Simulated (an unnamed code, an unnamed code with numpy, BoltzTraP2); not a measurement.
# Band extrema and thermoelectric coefficients of LiCl, part 2 of 3

Wanted: the gap, valleys, effective masses and constant-relaxation-time transport of LiCl.

unnamed code; DFT LDA, scalar-relativistic, plane waves, PAW.

So far, gap on the ground-state mesh (eV): step 2 (a first look on a coarse mesh) 5.52; step 3 (relaxing the structure) 5.86; step 5 (tighter thresholds) 5.86. The relaxed cell has a = 3.799, c = 6.038 Å (conventional setting).

## 6. Band mesh and path

Transport needs the bands over the whole zone. They are solved at fixed density on 18×18×10 points, with empty bands.

Contents of input.yaml:

```yaml
crystal:
  lattice:
    - [3.7992126108, 0.0, 0.0]
    - [-1.8996063054, 3.2902146353, 0.0]
    - [0.0, 0.0, 6.0384026158]
  atoms:
    - { symbol: Li, position: [0.6666666667, 0.3333333333, 0.8789013455] }
    - { symbol: Li, position: [0.3333333333, 0.6666666667, 0.3789013455] }
    - { symbol: Cl, position: [0.6666666667, 0.3333333333, 0.4960996545] }
    - { symbol: Cl, position: [0.3333333333, 0.6666666667, 0.9960996545] }
kpoints:
  mp_grid: { grid: [9, 9, 4] }
  band_path:
    path:
      - [[0.0, 0.0, 0.0], [0.5, 0.0, 0.0], [0.33333333, 0.33333333, 0.0], [0.0, 0.0, 0.0], [0.0, 0.0, 0.5], [0.5, 0.0, 0.5], [0.33333333, 0.33333333, 0.5], [0.0, 0.0, 0.5]]
      - [[0.5, 0.0, 0.5], [0.5, 0.0, 0.0]]
      - [[0.33333333, 0.33333333, 0.5], [0.33333333, 0.33333333, 0.0]]
    npoints: 8
hamiltonian:
  xc: lda
scf:
  occupations: { method: gaussian, width: 0.01 }
  n_extra_bands: 10
output:
  eigenvalues: true
  boltztrap: { nscf_kmesh: [18, 18, 10] }
checkpoint:
  read: start.run
  write: ck
  compress: false
  write_wavefunctions: false
  write_every: 100000
```

Started as:

```console
dft run input.yaml --threads 2 --pin off --max-ram 5120MiB --backend cpu --events-out ev --progress --plain --runs-dir out
```

Numbers of over 12 decimals in the logs are rounded to 6 here.

Output:

```text
[...]
Crystal: 4 atoms, lattice volume = 75.481 Å³
Basis set: ecut = 420 eV, 1461 PW (Γ)
Bands: 20, of which v1, the nominal top of the filled ones, is band 10 counted from 1 (9 counted from 0)
Symmetry: 12 space group operations
[...]
k-points: 36 of 324 (time reversal used)
[...]
SCF iter   2: F=-2498.817330 eV  HF=-2498.817330 eV  |F-HF|=9.09e-13  |Δ(HF+E_count)|=   7.74e-9  Δρ=1.18e-7  dr2=4.36e-12  ethr=1.00e-12  ⟨swp⟩=4.5  Hψ=2114  notcnv=0
SCF 1 converged in 2 iterations: F = -2498.817330 eV  dr2 = 4.36e-12
[...]
NSCF: frozen V_eff on 75 k-points
[...]
SCF converged after 2 iterations
Free energy (F): -2498.817330 eV
[...]
Internal energy: -2498.817330 eV  (E = F + TS)
E sigma→0 (E₀):  -2498.817330 eV
Fermi energy:    3.137062 eV
[...]
--- Band table (eV; the first three rows and the last of 36) ---
  k-point 0: bands = [... 6 lower, -0.3192, 0.0888, 0.0888, 0.2085, 6.0656, 8.2878, 9.8115, 9.8115, ... 6 higher]
  k-point 1: bands = [... 6 lower, -0.2619, -0.2506, 0.0266, 0.0266, 6.5199, 8.0879, 9.8219, 9.8219, ... 6 higher]
  k-point 2: bands = [... 6 lower, -0.1201, -0.1201, -0.1201, -0.1201, 7.4267, 7.4267, 10.0428, 10.0428, ... 6 higher]
  k-point 35: bands = [... 6 lower, -1.5658, -1.5658, -0.2977, -0.2977, 8.6398, 8.6398, 8.8398, 8.8398, ... 6 higher]
```

The job ended after 11 s (2 threads of Intel Xeon Platinum 8259CL at 2.50GHz (Skylake/Cascade Lake), shared host; peak memory 0.46 GiB).

The electronic bands at the labelled points (eV, zero at the Fermi level of the run; v1 is the highest filled band, c1 the lowest empty one):

```tsv
point	v4	v3	v2	v1	c1	c2	c3	c4
Γ	-3.46	-3.05	-3.05	-2.93	2.93	5.15	6.67	6.67
M	-4.34	-4.09	-3.67	-3.38	4.59	4.69	6.08	7.07
K	-4.41	-4.14	-3.92	-3.92	4.33	6.32	7.02	7.02
Γ	-3.46	-3.05	-3.05	-2.93	2.93	5.15	6.67	6.67
A	-3.26	-3.26	-3.26	-3.26	4.29	4.29	6.91	6.91
L	-3.76	-3.76	-3.65	-3.65	4.09	4.09	6.73	6.73
H	-4.70	-4.70	-3.44	-3.44	5.50	5.50	5.70	5.70
A	-3.26	-3.26	-3.26	-3.26	4.29	4.29	6.91	6.91
jump to L	-3.76	-3.76	-3.65	-3.65	4.09	4.09	6.73	6.73
M	-4.34	-4.09	-3.67	-3.38	4.59	4.69	6.08	7.07
jump to H	-4.70	-4.70	-3.44	-3.44	5.50	5.50	5.70	5.70
K	-4.41	-4.14	-3.92	-3.92	4.33	6.32	7.02	7.02
```

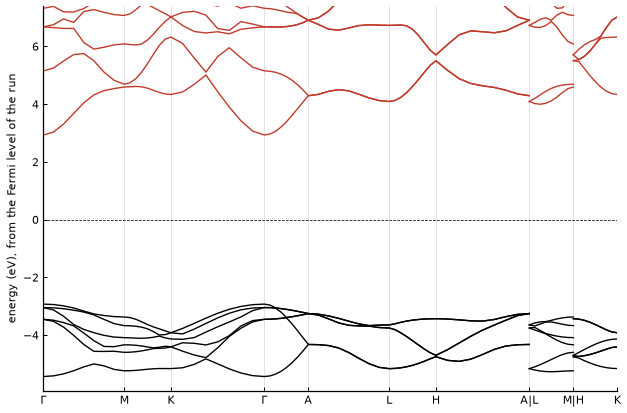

Electronic bands along the path; lines of filled and empty bands in two colours.

On this path the gap is direct, 5.86 eV, with the valence top at Γ and the conduction bottom at Γ.

## 7. Curvature at the band edges

The curvature is taken from levels at small steps around each extremum, in 13 directions and at two step lengths.

input.yaml, the sections that differ from step 6:

```yaml
kpoints:
  mp_grid: { grid: [9, 9, 4] }
output:
  eigenvalues: true
  eigenstates:
    kpoints:
      - [0.0, 0.0, 0.0]
      - [0.004837308, -0.002418654, 0.0]
      - [0.0, 0.004189231, 0.0]
      - [0.0, 0.0, 0.007688333]
      - [0.003420493, 0.001251987, 0.0]
      - [0.003420493, -0.00467248, 0.0]
      - [0.003420493, -0.001710247, 0.005436472]
      - [0.003420493, -0.001710247, -0.005436472]
      [... 98 more points cut here ...]
# crystal, hamiltonian, scf, checkpoint: as in step 6
```

Output:

```text
[...]
Crystal: 4 atoms, lattice volume = 75.481 Å³
Basis set: ecut = 420 eV, 1461 PW (Γ)
Bands: 20, of which v1, the nominal top of the filled ones, is band 10 counted from 1 (9 counted from 0)
Symmetry: 12 space group operations
[...]
k-points: 36 of 324 (time reversal used)
[...]
SCF iter   2: F=-2498.817330 eV  HF=-2498.817330 eV  |F-HF|=9.09e-13  |Δ(HF+E_count)|=   7.74e-9  Δρ=1.18e-7  dr2=4.36e-12  ethr=1.00e-12  ⟨swp⟩=4.5  Hψ=2114  notcnv=0
SCF 1 converged in 2 iterations: F = -2498.817330 eV  dr2 = 4.36e-12
[...]
SCF converged after 2 iterations
Free energy (F): -2498.817330 eV
[...]
Internal energy: -2498.817330 eV  (E = F + TS)
E sigma→0 (E₀):  -2498.817330 eV
Fermi energy:    3.137062 eV
[...]
--- Band table (eV; the first three rows and the last of 36) ---
  k-point 0: bands = [... 6 lower, -0.3192, 0.0888, 0.0888, 0.2085, 6.0656, 8.2878, 9.8115, 9.8115, ... 6 higher]
  k-point 1: bands = [... 6 lower, -0.2619, -0.2506, 0.0266, 0.0266, 6.5199, 8.0879, 9.8219, 9.8219, ... 6 higher]
  k-point 2: bands = [... 6 lower, -0.1201, -0.1201, -0.1201, -0.1201, 7.4267, 7.4267, 10.0428, 10.0428, ... 6 higher]
  k-point 35: bands = [... 6 lower, -1.5658, -1.5658, -0.2977, -0.2977, 8.6398, 8.6398, 8.8398, 8.8398, ... 6 higher]
```

The job ended after 10 s (2 threads; peak memory 0.42 GiB; 16 s of CPU time).

This step gave:

```yaml
gap: 5.857 eV
least_direct_gap_at_the_extrema: 5.857 eV
```

Principal masses from central differences at 0.008 and 0.03 1/Å; none where several bands meet, where no mass tensor could be fitted or where the gap at the point is too small for a parabola. Band extrema:

```tsv
band	point	k1	k2	k3	valleys in the zone	degeneracy	E - E_VBM (eV)	direct gap there (eV)	m1 (m_e)	m2 (m_e)	m3 (m_e)	DOS mass of one valley (m_e)	conductivity mass (m_e)	non-parabolicity (1/eV)
conduction	Γ	0	0	0	1	1	5.857	5.857	0.505	0.511	0.511	0.509	0.509	-
valence	Γ	0	0	0	1	1	0	5.857	0.503	3.7	3.7	1.9	1.19	-
```

Cartesian directions of the cell. Directional masses, by row:

```tsv
band	point	branch from the edge	offset from the edge (eV)	m along 100 (m_e)	m along 010 (m_e)	m along 001 (m_e)	m along 110 (m_e)	m along 101 (m_e)	m along 011 (m_e)	m along 111 (m_e)
conduction	Γ	1	0	0.511	0.511	0.505	0.511	0.508	0.508	0.509
valence	Γ	1	0	3.64	3.64	0.5	3.64	0.889	0.889	1.19
valence	Γ	2	0.1197	5.46	5.51	3.91	5.48	4.56	4.57	4.84
valence	Γ	3	0.1197	0.627	0.626	3.91	0.626	1.07	1.07	0.862
```

The band alignment (eV, zero at the valence-band maximum):

```tsv
	energy (eV)
conduction Γ	5.86
valence Γ	0.00
valence Γ	-0.12
valence Γ	-0.12
```

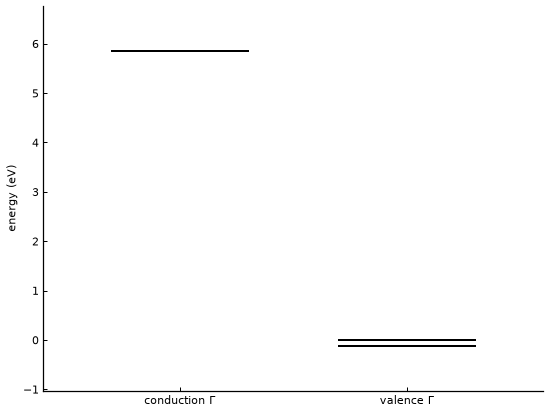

Band alignment.

The refined gap is 5.857 eV, within a few meV of the value on the ground-state mesh.

## 8. Transport from the interpolated bands

The bands are interpolated by star functions and summed on a fine mesh. With rigid bands and one relaxation time τ, the Seebeck coefficient is free of τ and the conductivities scale with it.

This step: DFT LDA, scalar-relativistic, plane waves, PAW (unnamed code with numpy post-processing).

Numbers from this step:

| Item | Value |
| --- | --- |
| hole density-of-states mass at 300 K | 2.19 m_e, all valleys |
| electron density-of-states mass at 300 K | 0.515 m_e, all valleys; rough where light |
| gap used | 5.857 eV |

Rigid bands, constant relaxation time; rows that the mesh does not resolve are left out; y agrees with x. Transport, by row, the first 40 of 48 rows:

```tsv
T (K)	doping (cm^-3, + holes)	mu - E_VBM (eV)	S x (uV/K)	S z (uV/K)	sigma/tau x (1/(Ω m s))	sigma/tau z (1/(Ω m s))	kappa_e/tau x (W/(m K s))	kappa_e/tau z (W/(m K s))	S² sigma/tau x (W/(m K² s))	S² sigma/tau z (W/(m K² s))	R_H, B along z (cm³/C)	Lorenz number (1e-8 V²/K²)	conductivity mass (m_e)	minority/majority carriers	mean S with tau ~ 1/DOS (uV/K)
300	-1.00e21	6.446	-16.9	-14.7	3.67e19	3.84e19	2.67e14	2.77e14	1.05e10	8.26e9	-0.00624	2.42	0.756	4.30e-110	-2.1
300	-3.00e20	6.147	-36.1	-38.6	1.37e19	1.40e19	9.71e13	9.98e13	1.78e10	2.09e10	-0.0208	2.37	0.614	1.50e-104	-20
300	-1.00e20	6	-71.3	-72.4	4.98e18	4.92e18	3.35e13	3.35e13	2.53e10	2.57e10	-0.0625	2.25	0.568	1.30e-101	-45.3
300	-3.00e19	5.915	-137.1	-135.4	1.56e18	1.55e18	9.59e12	9.62e12	2.93e10	2.85e10	-0.209	2.05	0.543	1.20e-99	-98.6
300	-1.00e19	5.869	-216.8	-214.3	5.28e17	5.30e17	3.06e12	3.07e12	2.48e10	2.44e10	-0.626	1.93	0.533	2.10e-98	-172
300	-3.00e18	5.831	-314.8	-312	1.59e17	1.61e17	8.96e11	9.02e11	1.58e10	1.57e10	-2.09	1.87	0.529	3.00e-97	-267
300	-1.00e18	5.801	-407.7	-404.8	5.31e16	5.38e16	2.96e11	2.98e11	8.83e9	8.81e9	-6.26	1.86	0.528	2.90e-96	-359.1
300	-1.00e17	5.74	-605.4	-602.4	5.31e15	5.39e15	2.95e10	2.97e10	1.95e9	1.95e9	-62.6	1.85	0.528	3.00e-94	-556.3
300	1.00e17	0.1732	825.1	774.3	7.28e14	3.39e15	5.66e9	1.72e10	4.95e8	2.03e9	67.8	1.96	1.74	3.00e-94	719.8
300	1.00e18	0.1136	626.8	576	7.28e15	3.39e16	5.66e10	1.72e11	2.86e9	1.12e10	6.79	1.96	1.75	3.00e-96	521.5
300	3.00e18	0.085	532.4	481.6	2.18e16	1.01e17	1.70e11	5.15e11	6.19e9	2.35e10	2.26	1.97	1.75	3.30e-97	427.1
300	1.00e19	0.0532	429.8	378.9	7.28e16	3.35e17	5.69e11	1.71e12	1.34e10	4.81e10	0.68	1.98	1.76	2.90e-98	324.5
300	3.00e19	0.0229	338.2	287.2	2.19e17	9.82e17	1.73e12	5.13e12	2.50e10	8.10e10	0.228	2.01	1.79	3.00e-99	233
300	1.00e20	-0.0144	245.1	193.3	7.32e17	3.04e18	5.95e12	1.68e13	4.39e10	1.14e11	0.0697	2.13	1.88	2.10e-100	138.8
300	3.00e20	-0.058	178	122.9	2.21e18	7.71e18	1.87e13	4.80e13	7.01e10	1.16e11	0.0249	2.35	2.09	1.30e-101	64.8
300	1.00e21	-0.1224	131.8	78.9	7.71e18	1.79e19	5.93e13	1.28e14	1.34e11	1.12e11	0.00886	2.47	2.53	3.30e-103	15.1
600	-1.00e21	6.439	-33.8	-31	3.63e19	3.78e19	5.15e14	5.34e14	4.14e10	3.63e10	-0.00627	2.36	0.766	2.70e-55	-5.5
600	-3.00e20	6.138	-70.6	-73.8	1.34e19	1.38e19	1.78e14	1.83e14	6.69e10	7.52e10	-0.0209	2.22	0.624	3.10e-52	-40.5
600	-1.00e20	5.984	-128.9	-131.4	4.84e18	4.84e18	5.93e13	6.06e13	8.04e10	8.36e10	-0.0627	2.06	0.582	1.80e-50	-89.9
600	-3.00e19	5.881	-214.7	-215.7	1.50e18	1.50e18	1.72e13	1.76e13	6.94e10	6.96e10	-0.209	1.93	0.563	4.40e-49	-168.5
600	-1.00e19	5.812	-303.5	-303.8	5.07e17	5.05e17	5.64e12	5.79e12	4.67e10	4.66e10	-0.627	1.87	0.557	5.00e-48	-254.3
600	-3.00e18	5.745	-405.1	-405.1	1.53e17	1.52e17	1.68e12	1.73e12	2.50e10	2.50e10	-2.09	1.85	0.554	6.10e-47	-354.7
600	-1.00e18	5.687	-499.2	-499.1	5.09e16	5.09e16	5.59e11	5.74e11	1.27e10	1.27e10	-6.27	1.85	0.554	5.60e-46	-448.4
600	-1.00e17	5.567	-697.3	-697.2	5.09e15	5.09e15	5.59e10	5.73e10	2.48e9	2.47e9	-62.7	1.84	0.553	5.70e-44	-646.4
600	1.00e17	0.419	981.2	904.6	7.67e14	2.08e15	1.20e10	2.51e10	7.39e8	1.70e9	79.3	2.27	2.34	5.70e-44	827.1
600	1.00e18	0.2999	782.8	706.2	7.67e15	2.08e16	1.20e11	2.51e11	4.70e9	1.04e10	7.93	2.27	2.34	5.70e-46	628.7
600	3.00e18	0.2431	688.3	611.7	2.30e16	6.22e16	3.60e11	7.53e11	1.09e10	2.33e10	2.64	2.27	2.34	6.30e-47	534.1
600	1.00e19	0.1805	584.9	508.4	7.68e16	2.07e17	1.20e12	2.51e12	2.63e10	5.34e10	0.794	2.27	2.35	5.70e-48	430.7
600	3.00e19	0.123	491.1	415	2.30e17	6.14e17	3.59e12	7.49e12	5.56e10	1.06e11	0.265	2.27	2.36	6.20e-49	337.1
600	1.00e20	0.0582	390.5	315.7	7.70e17	1.99e18	1.19e13	2.46e13	1.17e11	1.98e11	0.08	2.29	2.4	5.30e-50	237
600	3.00e20	-0.0053	303.6	232.7	2.33e18	5.52e18	3.49e13	7.09e13	2.14e11	2.99e11	0.0271	2.3	2.49	5.20e-51	152.2
600	1.00e21	-0.0863	217.9	160.2	7.90e18	1.53e19	1.10e14	2.09e14	3.75e11	3.92e11	0.0083	2.3	2.72	3.20e-52	79.7
900	-1.00e21	6.428	-51.1	-50.4	3.56e19	3.70e19	7.39e14	8.00e14	9.28e10	9.39e10	-0.0063	2.34	0.782	8.50e-37	-10.7
900	-3.00e20	6.123	-101.5	-104.2	1.30e19	1.35e19	2.45e14	2.51e14	1.34e11	1.46e11	-0.021	2.08	0.641	1.40e-34	-61.1
900	-1.00e20	5.955	-171.9	-175.1	4.67e18	4.72e18	8.11e13	8.34e13	1.38e11	1.45e11	-0.0629	1.94	0.601	3.70e-33	-126
900	-3.00e19	5.83	-265	-267.6	1.44e18	1.45e18	2.39e13	2.47e13	1.01e11	1.04e11	-0.21	1.86	0.585	6.30e-32	-215
900	-1.00e19	5.735	-356.4	-358.6	4.85e17	4.87e17	7.93e12	8.19e12	6.16e10	6.27e10	-0.629	1.83	0.58	6.40e-31	-304.9
900	-3.00e18	5.638	-459	-461.1	1.46e17	1.47e17	2.37e12	2.45e12	3.08e10	3.12e10	-2.1	1.82	0.578	7.50e-30	-406.8
900	-1.00e18	5.551	-553.3	-555.3	4.87e16	4.89e16	7.90e11	8.16e11	1.49e10	1.51e10	-6.29	1.82	0.578	6.80e-29	-501
900	-1.00e17	5.372	-751.6	-753.6	4.87e15	4.89e15	7.89e10	8.16e10	2.75e9	2.78e9	-62.9	1.82	0.578	6.80e-27	-699.2
```

Mean of the diagonal. The Seebeck coefficient by p-type doping:

```tsv
p-type doping (cm^-3)	300 K (μV/K)	600 K (μV/K)	900 K (μV/K)
1.0e17	808	956	1038
1.0e18	610	757	839
3.0e18	516	663	745
1.0e19	413	559	641
3.0e19	321	466	547
1.0e20	228	366	444
3.0e20	160	280	353
1.0e21	114	199	260
```

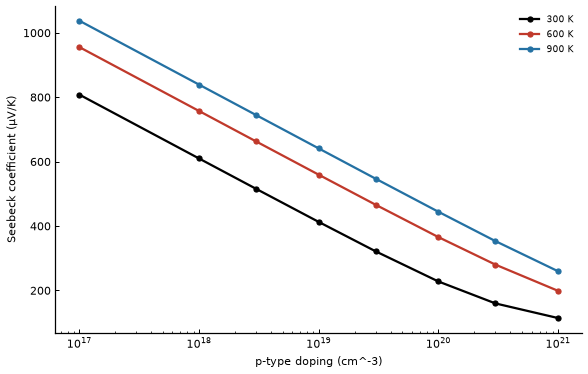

Seebeck coefficient against p-type doping.

The density of states has structure finer than the step of the table below, so its rows give means over 0.5 eV, whole bins alone (the curve runs from -1.5 to 7.34 eV). Peaks (eV: height): -0.54: 11.8.

Table of density of states by energy, zero at the valence-band maximum; means over each step:

```tsv
energy (eV)	density of states (states/eV/cell)
-1.0	6.11
-0.5	7.70
0.0	0.710
0.5	0
1.0	0
1.5	0
2.0	0
2.5	0
3.0	0
3.5	0
4.0	0
4.5	0
5.0	0
5.5	0
6.0	0.0747
6.5	0.269
7.0	1.50
```

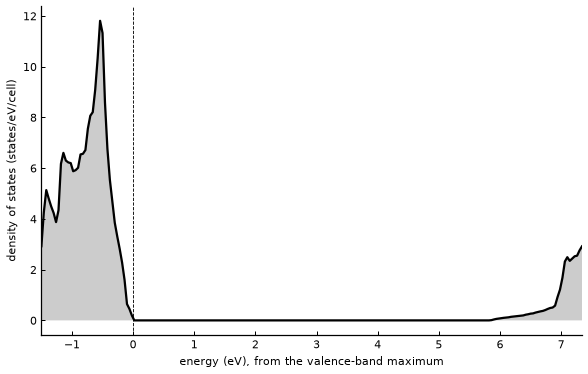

Density of states, plotted against energy.

Settings: bands on 18×18×10 points, 1432 star functions (5 a point), sums on 108×108×60; no shift of the gap.

The thermal density-of-states mass of electrons, 0.52 mₑ, agrees with 0.51 mₑ from the curvature and the valley count.

(Part 2 of 3 ends here.)

[Launcher and loader lines and one remark on files are left out of these logs.]

[Logs are printed without paths, hosts, clocks, repeated set-up lines and the standing remarks that a program may print on its own settings, such as how far it seeks lower states.]

[Hosts, paths, dates, database ids (printed as entryN), source tags and the programs' standing remarks are cut or masked in the printed files.]
